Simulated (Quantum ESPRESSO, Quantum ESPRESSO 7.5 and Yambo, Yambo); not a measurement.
# MoS2 (R3m): Bethe-Salpeter spectra with Yambo

Wanted: excitons and ε₂ of MoS2 (R3m), with cost.

Main program and level: Quantum ESPRESSO 7.5 and Yambo 5.3.0; PBE and many-body steps on it, plane waves.

### 1. The starting structure

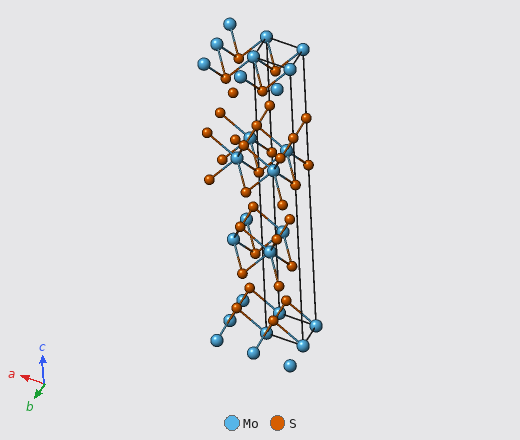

Start, viewed from a free direction; molybdenum blue, sulfur orange. 2×2×1 cells are drawn. This picture shows the conventional cell, with its axes. Bonds to atoms that aren't drawn are left out. Some periodic images of atoms are drawn too.

Geometry: measured (diffraction); atoms relaxed with PBE. The runs that relaxed it are not among those shown.

### 2. Empty states on the mesh, 4×4×4 mesh, 133 bands

This step: Quantum ESPRESSO 7.5; DFT, PBE, plane waves, norm-conserving pseudopotentials.

The sums over transitions need many empty states on a uniform mesh; this step solves for them.

The input, pw.in:

```
&control
  calculation = 'nscf'
  prefix = 'x'
  outdir = 'o'
  pseudo_dir = 'pseudo'
/
&system
  ibrav = 0
  nat = 3
  ntyp = 2
  ecutwfc = 72.0
  nbnd = 133
  force_symmorphic = .true.
/
&electrons
  conv_thr = 1e-9
  electron_maxstep = 80
  diago_full_acc = .true.
  diago_thr_init = 5e-6
/
ATOMIC_SPECIES
  Mo 95.95 Mo.upf
  S 32.06 S.upf
CELL_PARAMETERS angstrom
  1.5800000000 0.9122134253 6.1500000000
  -1.5800000000 0.9122134253 6.1500000000
  -0.0000000000 -1.8244268506 6.1500000000
ATOMIC_POSITIONS crystal
  Mo 0.0000947593 0.0000947593 0.0000947593
  S 0.2486318087 0.2486318087 0.2486318087
  S 0.4182734320 0.4182734320 0.4182734320
K_POINTS automatic
  4 4 4 0 0 0
```

Run with:

```console
> OMP_NUM_THREADS=1 mpirun -n 4 pw.x -nk 4 -in pw.in > pw.out
```

The program printed:

```text
Program PWSCF v.7.5 starts

     This program is part of the open-source Quantum ESPRESSO suite
     for quantum simulation of materials; please cite
         "P. Giannozzi et al., J. Phys.:Condens. Matter 21 395502 (2009);
         "P. Giannozzi et al., J. Phys.:Condens. Matter 29 465901 (2017);
         "P. Giannozzi et al., J. Chem. Phys. 152 154105 (2020);
     in publications or presentations arising from this work. More details at

     Atomic positions and unit cell read from directory:
     o/x.save/

     Message from routine setup:
[...]
62.4224  62.9320  63.1699  64.8018  65.7688  66.3642  66.5671  66.7474
     [... 5 further rows ...]
    91.9639  92.8508  93.4902  93.7837  94.0126  94.8159  95.2481  95.5931
    96.4934  97.0977  98.0617  98.6901  99.2373

          k =-0.5075-0.2930 0.1738 (  3700 PWs)   bands (ev):

     [... further k-points ...]

     highest occupied, lowest unoccupied level (ev):    11.1288   12.3496

     XML data file, pseudopotentials, collected wavefunctions

=------------------------------------------------------------------------------=
   JOB DONE.
=------------------------------------------------------------------------------=
```

The job ended after 43 s (4 MPI ranks of Arm Neoverse V1, shared host; peak memory 0.43 GiB; 2.9 min of CPU time).

Numbers from this step:

* gap: 1.221 eV
* k of the valence top: -0.5, -0.5, -0.5
* k of the conduction bottom: 0, 0.25, -0.25
* least direct gap: 2.169 eV
* k points computed: 13
* lowest point of the top converged band, above the valence top: 84.4117 eV

On this mesh the gap is 1.221 eV.

The density comes from a self-consistent run that is not shown.

### 3. Conversion and set-up

This step: Yambo 5.3.0; conversion and set-up on PBE, plane waves, norm-conserving pseudopotentials.

The states are converted to the many-body program's format and the q mesh is built.

Run with:

```console
> (cd o/x.save; p2y > p2y.log; mv SAVE ../..); yambo > setup.log
```

The program printed:

```text
 Yambo, version 5.3.0

 [02] CORE Variables Setup
 =========================

  [02.01] Unit cells
  ==================

  Cell kind             :  Unknown
  Atoms in the cell     :  Mo  S
  number of Mo atoms    :  1
  number of S  atoms    :  2

  List of atomic masses
  Mass of Mo    :  95.95000
  Mass of S     :  32.06000

  List of atomic coordinates    : [cc]
  Mo1       :  0.11423E-19  0.99745E-21  0.33038E-02  order 1
  S1       : -0.34058E-16  0.66085E-16   8.6687      order 2
  S2       :  0.79719E-16  0.25684E-16   14.583      order 3

[...]
Q [ 1]         [rlu]:  0.000000  0.000000  0.000000
 Q [ 2]         [rlu]:  0.20796E-16  0.20796E-16  0.25000
 Q [ 3]         [rlu]: -0.39506E-16 -0.39506E-16 -0.50000
[...]
Q [ 8]         [rlu]:  0.250000  0.250000  0.250000
 Q [ 9]         [rlu]:  0.250000  0.250000  0.500000
 Q [10]         [rlu]:  0.250000  0.250000 -0.250000
 Q [11]         [rlu]:  0.250000  0.500000  0.500000
 Q [12]         [rlu]:  0.250000  0.500000  0.750000
 Q [13]         [rlu]: -0.500000 -0.500000 -0.500000

  [03.01] X indexes
  =================

   [03.01.01] Sigma indexes
   ========================

 [06] Game Over & Game summary
```

### 4. Screening and self-energy, 4×4×4 mesh, 133 bands, screening to 163.3 eV

G0W0 replaces the xc potential by the self-energy, built once from these orbitals. Only a window of levels is corrected, while the sums run over the empty bands that the input names.

This step: G0W0 on PBE, plane waves, norm-conserving pseudopotentials.

The input, gw1.in:

```
HF_and_locXC
gw0
dyson
ppa
em1d
rim_cut
RandQpts= 1000000
RandGvec= 1 RL
EXXRLvcs= 72 Ry
VXCRLvcs= 288 Ry
Chimod= "HARTREE"
% BndsRnXp
 1 | 133 |
%
NGsBlkXp= 12 Ry
% LongDrXp
 1 | 1 | 1 |
%
% GbndRnge
 1 | 133 |
%
DysSolver= "n"
ExtendOut
PPAPntXp= 27.21138 eV
% QPkrange
 13 | 13 | 12 | 15 |
 6 | 6 | 12 | 15 |
 1 | 1 | 12 | 15 |
%
```

Run with:

```console
> OMP_NUM_THREADS=1 mpirun -n 4 yambo -F gw1.in -J gw1 -C gw1 > gw1.log
```

The program printed:

```text
 Yambo, version 5.3.0

 [02] CORE Variables Setup
 =========================

  [... cell, symmetries and grids as in the set-up ...]

  [02.05] Energies & Occupations
  ==============================

  [X] === General ===
  [X] Electronic Temperature                        :  0.000000  0.000000 [eV K]
  [X] Bosonic    Temperature                        :  0.000000  0.000000 [eV K]
  [X] Finite Temperature mode                       : no
  [X] El. density                                   :  0.48887E+24 [cm-3]
[...]
QP @ state[ 2 ] b range                          :  12  15
   QP @ state[ 3 ] K range                          :  13  13
   QP @ state[ 3 ] b range                          :  12  15
   GF energies kind                                 : Perdew, Burke & Ernzerhof(X)+Perdew, Burke & Ernzerhof(C)
   GF WF`s kind                                     : Perdew, Burke & Ernzerhof(X)+Perdew, Burke & Ernzerhof(C)
   Xs energies kind                                 : Perdew, Burke & Ernzerhof(X)+Perdew, Burke & Ernzerhof(C)
   Xs WF`s kind                                     : Perdew, Burke & Ernzerhof(X)+Perdew, Burke & Ernzerhof(C)

 [11] Game Over & Game summary
```

This step gave:

| Quantity | Value |
| --- | --- |
| G0W0 gap on the points computed | 1.758 eV |
| starting gap on the mesh | 1.221 eV |
| k of the valence top | -0.5, -0.5, -0.5 |
| k of the conduction bottom | 0, 0.25, -0.25 |
| least direct G0W0 gap on the computed points | 2.653 eV |

The gap on the mesh goes from 1.22 eV to 1.76 eV, a correction of +0.54 eV.

The gap opens by 0.537 eV; the next steps shift the empty bands rigidly by 0.484 eV, the correction at the start's least direct gap. The exciton steps add spin-orbit coupling, which this shift does not hold.

### 5. Empty states on the mesh, 4×4×4 mesh, 50 bands

This step: Quantum ESPRESSO 7.5; DFT, PBE with spin-orbit coupling, plane waves, norm-conserving pseudopotentials.

pw.in: that of step 2 with these lines changed.

```diff
@@ -11,4 +11,6 @@
   ecutwfc = 72.0
-  nbnd = 133
+  nbnd = 50
   force_symmorphic = .true.
+  noncolin = .true.
+  lspinorb = .true.
 /
```

Run with:

```console
> OMP_NUM_THREADS=1 mpirun -n 4 pw.x -nk 4 -in pw.in > pw.out
```

The program printed:

```text
[banner, memory and clock lines left out]
Program PWSCF v.7.5 starts

     Atomic positions and unit cell read from directory:
     o/x.save/

     Message from routine setup:
     using ibrav=0 with symmetry is DISCOURAGED, use correct ibrav instead

     G-vector sticks info

     bravais-lattice index     =            0
     lattice parameter (alat)  =      12.1224  a.u.
     unit-cell volume          =     358.9025 (a.u.)^3
     number of atoms/cell      =            3
     number of atomic types    =            2
     number of electrons       =        26.00
[...]
24.1085  24.1085

          k = 0.0000-0.5860 0.0869 (  3699 PWs)   bands (ev):

[...]
23.5956  23.5959

          k = 0.0000 1.1720-0.1738 (  3714 PWs)   bands (ev):

[...]
14.6361  14.6361  16.4425  16.4425  17.9010  17.9010  18.5102  18.5102
    20.8320  20.8320  22.2888  22.2889  22.4028  22.4028  24.9402  24.9402
    25.0815  25.0815

          k =-0.5075-0.2930 0.1738 (  3700 PWs)   bands (ev):

     [... further k-points ...]

     highest occupied, lowest unoccupied level (ev):    11.1372   12.3396

     XML data file, pseudopotentials, collected wavefunctions
```

The job ended after 40 s (4 MPI ranks; peak memory 0.52 GiB; 2.7 min of CPU time).

Numbers from this step:

```yaml
gap: 1.202 eV
k_of_the_valence_top: -0.5, -0.5, -0.5
k_of_the_conduction_bottom: 0, 0.25, -0.25
least_direct_gap: 2.124 eV
k_points_computed: 13
lowest_point_of_the_top_converged_band_above_the_valence_top: 12.24 eV
```

On this mesh the gap is 1.202 eV.

The density comes from a self-consistent run that is not shown, made with spin-orbit coupling and fully relativistic files.

### 6. Conversion and set-up

This step: Yambo 5.3.0; conversion and set-up on PBE with spin-orbit coupling, plane waves, norm-conserving pseudopotentials.

Run with:

```console
> (cd o/x.save; p2y > p2y.log; mv SAVE ../..); yambo > setup.log
```

The program printed:

```text
 Yambo, version 5.3.0

 [02] CORE Variables Setup
 =========================

  [02.01] Unit cells
  ==================

  Cell kind             :  Unknown
  Atoms in the cell     :  Mo  S
  number of Mo atoms    :  1
  number of S  atoms    :  2

  List of atomic masses
  Mass of Mo    :  95.95000
  Mass of S     :  32.06000

  List of atomic coordinates    : [cc]
  Mo1       :  0.11423E-19  0.99745E-21  0.33038E-02  order 1
  S1       : -0.34058E-16  0.66085E-16   8.6687      order 2
  S2       :  0.79719E-16  0.25684E-16   14.583      order 3

[...]
Q [ 1]         [rlu]:  0.000000  0.000000  0.000000
 Q [ 2]         [rlu]:  0.20796E-16  0.20796E-16  0.25000
 Q [ 3]         [rlu]: -0.39506E-16 -0.39506E-16 -0.50000
[...]
Q [ 8]         [rlu]:  0.250000  0.250000  0.250000
 Q [ 9]         [rlu]:  0.250000  0.250000  0.500000
 Q [10]         [rlu]:  0.250000  0.250000 -0.250000
 Q [11]         [rlu]:  0.250000  0.500000  0.500000
 Q [12]         [rlu]:  0.250000  0.500000  0.750000
 Q [13]         [rlu]: -0.500000 -0.500000 -0.500000

  [03.01] X indexes
  =================

   [03.01.01] Sigma indexes
   ========================

 [06] Game Over & Game summary
```

(Part 1 of 3 ends here.)

[Paths, hosts, dates, memory and timing lines, banners, echoed tables and standing remarks are left out of the program output.]

[Logs are printed without paths, hosts, clocks, repeated set-up lines and the standing remarks that a program may print on its own settings, such as how far it seeks lower states.]

[Runs of the session that timed out or met a known fault of the program may be left out.]

[Hosts, paths, dates, database ids (printed as entryN), source tags and the programs' standing remarks are cut or masked in the printed files.]
